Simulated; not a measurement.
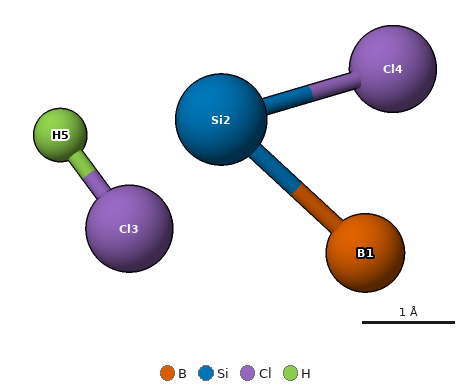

**Figure 1.** The starting structure (ball-and-stick view, seen at a tilt; atoms are numbered from 1 in the order of the input).

BSiHCl2: geometry relaxation

The run: geometry relaxation of BSiHCl2. Method and program: RKS PBE0-D4/def2-TZVP.

Figures and captions count atoms from 1; the log counts them from 0 in places.

**Input file**
```yaml
crystal:
  periodic: [false, false, false]
  atoms:
    - {symbol: B, position_ang: [0.620706, -1.322353, 1.269768]}
    - {symbol: Si, position_ang: [0.918276, -0.533895, -0.744873]}
    - {symbol: Cl, position_ang: [-0.168055, 1.648357, 0.408121]}
    - {symbol: Cl, position_ang: [-0.847605, -1.796408, -0.241363]}
    - {symbol: H, position_ang: [-0.519813, 2.138125, -0.748924]}
basis:
  gaussian: {orbitals: def2-TZVP}
hamiltonian: {xc: pbe0, dispersion: d4}
relax: {f_tol: 0.005, max_steps: 200}
```

Launched with:
```bash
dft run in.yaml --threads 2 --pin off --events-out ev --progress --plain --max-ram 4352MiB
```

**The program's output**
```
Functional definition: PBE0
  name "PBE0"
  cite "Adamo & Barone, J. Chem. Phys. 110, 6158 (1999) doi:10.1063/1.478522"
  cite "Perdew, Burke & Ernzerhof, Phys. Rev. Lett. 77, 3865 (1996) doi:10.1103/PhysRevLett.77.3865"
  parent pbe
  parameter a = 0.25
  parameter kappa = 0.804
  parameter beta = 0.06672455060314922
  exchange = (1 - a)*pbe_x(kappa = kappa, mu = beta*pi^2/3) + a*exact_x
  correlation = pbe_c(beta = beta)
1017 factors; their error is unknown
mean field evaluation 1: about -33598.7094 eV, gradient 1.6e1 eV
mean field evaluation 2: about -33597.8580 eV, gradient 2.2e1 eV
mean field evaluation 4: about -33599.8025 eV, gradient 1.0e0 eV
mean field evaluation 8: about -33599.9113 eV, gradient 2.7e-2 eV
mean field evaluation 16: about -33599.9113 eV, gradient 1.5e-4 eV
mean field -33599.91125337 eV, -1234.7739637236 hartree, gradient 7.0e-5 eV, S^2 0.000000; 0 other end points of the search recorded, 0 dependent functions left out
the calculation of the forces begins
reference -33599.91128111 eV, -1234.7739647431 hartree; 27, 27 occupied and 121, 121 virtual orbitals, 1017 factors
relax step   1: F+E_penalty+E_count = -33600.06601134 eV  Δ(F+E_penalty+E_count) = +0.000e0 eV  max|allowed force component| = 6.023e-1 eV/Å  Δτ_max = 0.0000 Å  (31 SCF iters, accepted)
these checks for a lower state are left out or cut short: starts, cluster_reference, orbital_swaps, neighbouring_geometries, increment
1017 factors; their error is unknown
mean field -33599.93218900 eV, -1234.7747330937 hartree, gradient 1.9e-5 eV, S^2 0.000000; 0 other end points of the search recorded, 0 dependent functions left out
the calculation of the forces begins
reference -33599.93221658 eV, -1234.7747341074 hartree; 27, 27 occupied and 121, 121 virtual orbitals, 1017 factors
relax step   2: F+E_penalty+E_count = -33600.08679593 eV  Δ(F+E_penalty+E_count) = -2.078e-2 eV  max|allowed force component| = 3.718e-1 eV/Å  Δτ_max = 0.0768 Å  (35 SCF iters, accepted)
these checks for a lower state are left out or cut short: starts, cluster_reference, orbital_swaps, neighbouring_geometries, increment
1017 factors; their error is unknown
mean field evaluation 32: about -33599.9367 eV, gradient 2.6e-5 eV
mean field -33599.93667675 eV, -1234.7748980155 hartree, gradient 2.6e-5 eV, S^2 0.000000; 0 other end points of the search recorded, 0 dependent functions left out
the calculation of the forces begins
reference -33599.93670418 eV, -1234.7748990237 hartree; 27, 27 occupied and 121, 121 virtual orbitals, 1017 factors
relax step   3: F+E_penalty+E_count = -33600.09216782 eV  Δ(F+E_penalty+E_count) = -5.372e-3 eV  max|allowed force component| = 4.659e-1 eV/Å  Δτ_max = 0.0962 Å  (35 SCF iters, accepted)
these checks for a lower state are left out or cut short: starts, cluster_reference, orbital_swaps, neighbouring_geometries, increment
1017 factors; their error is unknown
mean field -33599.93942500 eV, -1234.7749990118 hartree, gradient 1.5e-5 eV, S^2 0.000000; 0 other end points of the search recorded, 0 dependent functions left out
the calculation of the forces begins
reference -33599.93945243 eV, -1234.7750000200 hartree; 27, 27 occupied and 121, 121 virtual orbitals, 1017 factors
relax step   4: F+E_penalty+E_count = -33600.09460703 eV  Δ(F+E_penalty+E_count) = -2.439e-3 eV  max|allowed force component| = 3.565e-1 eV/Å  Δτ_max = 0.0183 Å  (37 SCF iters, accepted)
these checks for a lower state are left out or cut short: starts, cluster_reference, orbital_swaps, neighbouring_geometries, increment
1017 factors; their error is unknown
mean field -33599.94167850 eV, -1234.7750818264 hartree, gradient 1.5e-5 eV, S^2 0.000000; 0 other end points of the search recorded, 0 dependent functions left out
the calculation of the forces begins
reference -33599.94170597 eV, -1234.7750828360 hartree; 27, 27 occupied and 121, 121 virtual orbitals, 1017 factors
relax step   5: F+E_penalty+E_count = -33600.09589806 eV  Δ(F+E_penalty+E_count) = -1.291e-3 eV  max|allowed force component| = 1.509e-1 eV/Å  Δτ_max = 0.0357 Å  (35 SCF iters, accepted)
these checks for a lower state are left out or cut short: starts, cluster_reference, orbital_swaps, neighbouring_geometries, increment
1017 factors; their error is unknown
mean field -33599.94205651 eV, -1234.7750957182 hartree, gradient 1.3e-5 eV, S^2 0.000000; 0 other end points of the search recorded, 0 dependent functions left out
the calculation of the forces begins
reference -33599.94208390 eV, -1234.7750967245 hartree; 27, 27 occupied and 121, 121 virtual orbitals, 1017 factors
relax step   6: F+E_penalty+E_count = -33600.09684917 eV  Δ(F+E_penalty+E_count) = -9.511e-4 eV  max|allowed force component| = 6.095e-2 eV/Å  Δτ_max = 0.0342 Å  (34 SCF iters, accepted)
these checks for a lower state are left out or cut short: starts, cluster_reference, orbital_swaps, neighbouring_geometries, increment
1017 factors; their error is unknown
mean field -33599.94331281 eV, -1234.7751418863 hartree, gradient 1.4e-5 eV, S^2 0.000000; 0 other end points of the search recorded, 0 dependent functions left out
the calculation of the forces begins
reference -33599.94334022 eV, -1234.7751428936 hartree; 27, 27 occupied and 121, 121 virtual orbitals, 1017 factors
relax step   7: F+E_penalty+E_count = -33600.09799192 eV  Δ(F+E_penalty+E_count) = -1.143e-3 eV  max|allowed force component| = 6.528e-2 eV/Å  Δτ_max = 0.0194 Å  (36 SCF iters, accepted)
these checks for a lower state are left out or cut short: starts, cluster_reference, orbital_swaps, neighbouring_geometries, increment
1017 factors; their error is unknown
mean field evaluation 64: about -33599.9435 eV, gradient 4.4e-5 eV
mean field -33599.94353265 eV, -1234.7751499653 hartree, gradient 1.4e-5 eV, S^2 0.000000; 0 other end points of the search recorded, 0 dependent functions left out
the calculation of the forces begins
reference -33599.94356007 eV, -1234.7751509727 hartree; 27, 27 occupied and 121, 121 virtual orbitals, 1017 factors
relax step   8: F+E_penalty+E_count = -33600.09821888 eV  Δ(F+E_penalty+E_count) = -2.270e-4 eV  max|allowed force component| = 2.100e-2 eV/Å  Δτ_max = 0.0085 Å  (37 SCF iters, accepted)
these checks for a lower state are left out or cut short: starts, cluster_reference, orbital_swaps, neighbouring_geometries, increment
1017 factors; their error is unknown
mean field -33599.94347051 eV, -1234.7751476814 hartree, gradient 1.4e-5 eV, S^2 0.000000; 0 other end points of the search recorded, 0 dependent functions left out
the calculation of the forces begins
reference -33599.94349791 eV, -1234.7751486885 hartree; 27, 27 occupied and 121, 121 virtual orbitals, 1017 factors
relax step   9: F+E_penalty+E_count = -33600.09824684 eV  Δ(F+E_penalty+E_count) = -2.796e-5 eV  max|allowed force component| = 1.185e-2 eV/Å  Δτ_max = 0.0061 Å  (38 SCF iters, accepted)
these checks for a lower state are left out or cut short: starts, cluster_reference, orbital_swaps, neighbouring_geometries, increment
1017 factors; their error is unknown
mean field -33599.94352034 eV, -1234.7751495128 hartree, gradient 2.0e-5 eV, S^2 0.000000; 0 other end points of the search recorded, 0 dependent functions left out
the calculation of the forces begins
reference -33599.94354775 eV, -1234.7751505200 hartree; 27, 27 occupied and 121, 121 virtual orbitals, 1017 factors
relax step  10: F+E_penalty+E_count = -33600.09826300 eV  Δ(F+E_penalty+E_count) = -1.616e-5 eV  max|allowed force component| = 1.783e-3 eV/Å  Δτ_max = 0.0031 Å  (27 SCF iters, accepted)
1017 factors; their error is unknown
mean field evaluation 96: about -33599.9435 eV, gradient 3.3e-4 eV
```

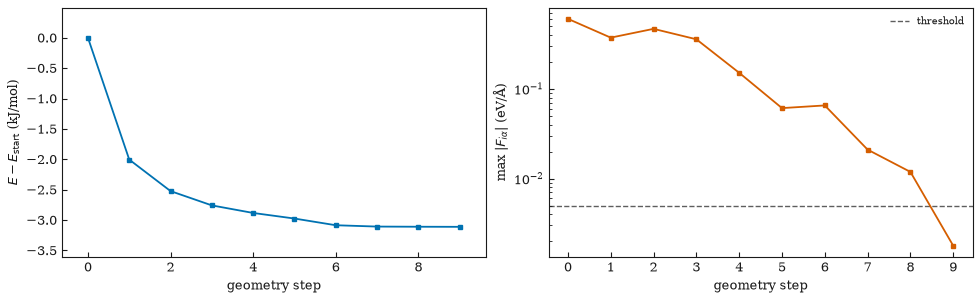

**Figure 2.** Progress of the relaxation, step by step (the first geometry is step 0 here and step 1 in the log).

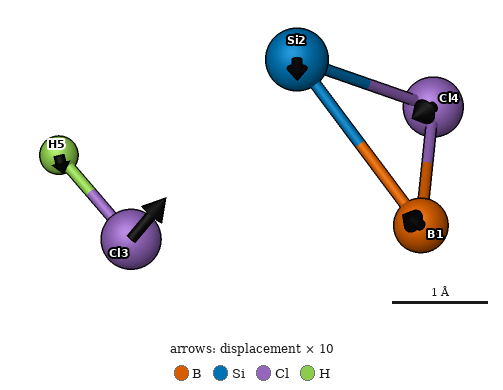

**Figure 3.** The starting structure with the displacements as black arrows, magnified 10 times (ball-and-stick view, seen at a tilt). The two geometries are laid on each other by the best rigid fit. After 9 geometry steps the energy has fallen by 3.11 kJ/mol. The largest force component goes from 0.6 to 0.0018 eV/Å. The largest move after the best rigid fit is that of Cl3, 0.059 Å. By element the largest moves are Cl 0.059 Å, B 0.033 Å, Si 0.025 Å, H 0.021 Å. Among the contacts that change: B1–Cl4 2.160 → 2.103 Å, Si2–Cl4 2.228 → 2.182 Å, B1–Si2 2.184 → 2.144 Å, Cl3–H5 1.305 → 1.285 Å. (Atoms are counted from 1 in the order of the input.)

```
mean field -33599.94352034 eV, -1234.7751495128 hartree, gradient 2.0e-5 eV, S^2 0.000000; 1 other end points of the search recorded, 0 dependent functions left out
the calculation of the forces begins
reference -33599.94354775 eV, -1234.7751505200 hartree; 27, 27 occupied and 121, 121 virtual orbitals, 1017 factors
Total energy: -33600.09829041 eV, -1234.7808372079 hartree
Atom 0 at     0.600469    -1.306404     1.248702 Å, force     0.000063    -0.000378    -0.000718 eV/Å
Atom 1 at     0.902512    -0.528345    -0.725653 Å, force    -0.001783     0.000464     0.000973 eV/Å
Atom 2 at    -0.153237     1.600574     0.377577 Å, force     0.000052    -0.000990     0.000771 eV/Å
Atom 3 at    -0.821475    -1.770663    -0.229305 Å, force     0.001214     0.000350     0.000289 eV/Å
Atom 4 at    -0.524760     2.138665    -0.728592 Å, force     0.000454     0.000555    -0.001315 eV/Å
Dipole moment:    -0.131929     0.711664    -0.564340 e Å
```

**Trajectory as extended XYZ (Å, eV, eV/Å), 10 frames, from step=1 to step=10**
```
5
Properties=species:S:1:pos:R:3:forces:R:3 step=1 energy=-33600.06601
B     0.6207   -1.3224    1.2698   -0.0537   0.0508  -0.3150
Si    0.9183   -0.5339   -0.7449   -0.4552  -0.2726   0.3917
Cl   -0.1681    1.6484    0.4081   -0.1142   0.1164  -0.6023
Cl   -0.8476   -1.7964   -0.2414    0.4714   0.3162  -0.0148
H    -0.5198    2.1381   -0.7489    0.1517  -0.2108   0.5404
5
Properties=species:S:1:pos:R:3:forces:R:3 step=2 energy=-33600.08680
B     0.6249   -1.3284    1.2706   -0.0799   0.0116  -0.1260
Si    0.9143   -0.5537   -0.7239   -0.2102  -0.0851   0.0960
Cl   -0.1715    1.5976    0.3587   -0.0997   0.2039  -0.3660
Cl   -0.8343   -1.7935   -0.2326    0.2499   0.1285   0.0242
H    -0.5299    2.2119   -0.7301    0.1399  -0.2588   0.3718
5
Properties=species:S:1:pos:R:3:forces:R:3 step=3 energy=-33600.09217
B     0.6109   -1.2967    1.2564   -0.0320  -0.0031  -0.0744
Si    0.8992   -0.5244   -0.7253    0.0277  -0.0061   0.0281
Cl   -0.1494    1.5940    0.3940   -0.1557   0.2221  -0.4659
Cl   -0.8313   -1.7551   -0.2437    0.0108  -0.0132   0.0476
H    -0.5258    2.1161   -0.7387    0.1491  -0.1997   0.4646
5
Properties=species:S:1:pos:R:3:forces:R:3 step=4 energy=-33600.09461
B     0.6111   -1.3033    1.2560   -0.0387  -0.0097  -0.0367
Si    0.9021   -0.5305   -0.7220    0.0153   0.0086  -0.0091
Cl   -0.1506    1.5949    0.3842   -0.1205   0.1798  -0.3523
Cl   -0.8298   -1.7609   -0.2404    0.0220  -0.0077   0.0416
H    -0.5294    2.1337   -0.7351    0.1220  -0.1710   0.3565
5
Properties=species:S:1:pos:R:3:forces:R:3 step=5 energy=-33600.09590
B     0.5963   -1.3357    1.2527    0.0540   0.0605  -0.0653
Si    0.9041   -0.5312   -0.7267    0.0401   0.0147   0.0915
Cl   -0.1503    1.6184    0.3737   -0.0453   0.0493  -0.1509
Cl   -0.8115   -1.7714   -0.2216   -0.1007  -0.0530  -0.0217
H    -0.5351    2.1537   -0.7354    0.0518  -0.0715   0.1463
5
Properties=species:S:1:pos:R:3:forces:R:3 step=6 energy=-33600.09685
B     0.5869   -1.3164    1.2502    0.0304   0.0278  -0.0195
Si    0.9082   -0.5162   -0.7202    0.0083  -0.0609   0.0187
Cl   -0.1266    1.5956    0.3643   -0.0463   0.0508  -0.0226
Cl   -0.8176   -1.7660   -0.2265   -0.0165   0.0064  -0.0213
H    -0.5473    2.1368   -0.7250    0.0241  -0.0240   0.0447
5
Properties=species:S:1:pos:R:3:forces:R:3 step=7 energy=-33600.09799
B     0.5975   -1.3155    1.2502    0.0065   0.0121  -0.0084
Si    0.9061   -0.5256   -0.7218   -0.0012  -0.0160   0.0055
Cl   -0.1432    1.6019    0.3721   -0.0311   0.0376  -0.0570
Cl   -0.8208   -1.7677   -0.2286   -0.0019   0.0014  -0.0054
H    -0.5360    2.1408   -0.7293    0.0277  -0.0352   0.0653
5
Properties=species:S:1:pos:R:3:forces:R:3 step=8 energy=-33600.09822
B     0.6011   -1.3126    1.2491   -0.0015   0.0036   0.0006
Si    0.9049   -0.5279   -0.7231   -0.0070  -0.0021  -0.0014
Cl   -0.1506    1.6035    0.3761   -0.0073   0.0083  -0.0188
Cl   -0.8224   -1.7676   -0.2293    0.0061   0.0016  -0.0014
H    -0.5295    2.1384   -0.7301    0.0096  -0.0114   0.0210
5
Properties=species:S:1:pos:R:3:forces:R:3 step=9 energy=-33600.09825
B     0.5995   -1.3067    1.2486    0.0042   0.0025  -0.0034
Si    0.9037   -0.5282   -0.7259    0.0026   0.0026   0.0060
Cl   -0.1518    1.6006    0.3781   -0.0034   0.0051  -0.0119
Cl   -0.8214   -1.7680   -0.2293   -0.0076  -0.0063  -0.0014
H    -0.5265    2.1361   -0.7288    0.0043  -0.0040   0.0106
5
Properties=species:S:1:pos:R:3:forces:R:3 step=10 energy=-33600.09826
B     0.6005   -1.3064    1.2487    0.0001  -0.0004  -0.0007
Si    0.9025   -0.5283   -0.7257   -0.0018   0.0005   0.0010
Cl   -0.1532    1.6006    0.3776    0.0001  -0.0010   0.0008
Cl   -0.8215   -1.7707   -0.2293    0.0012   0.0003   0.0003
H    -0.5248    2.1387   -0.7286    0.0005   0.0006  -0.0013
```

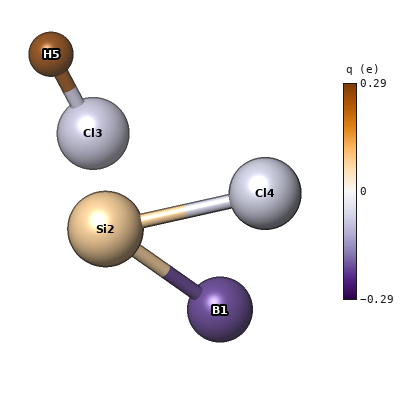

**Figure 4.** Mulliken charges, as the colour of each atom (ball-and-stick view, seen at a tilt; atoms are numbered from 1 in the order of the input). By element: B −0.21, Si +0.07, Cl −0.08 to −0.06 and H +0.28 e.

**Results in brief**

```tsv
quantity	value
outcome	converged
total energy	−33600.0983 eV
mean-field energy	−33599.9435 eV
dispersion energy	−0.1547 eV
SCF solution under orbital rotations	stable
largest force (length of the vector) at the end	0.002 eV/Å
dipole moment	4.41 D
hardware	2 threads of Intel Xeon, 31 GiB of memory available, shared host
wall time	26 s (CPU time 49 s)
peak memory	0.34 GiB
```
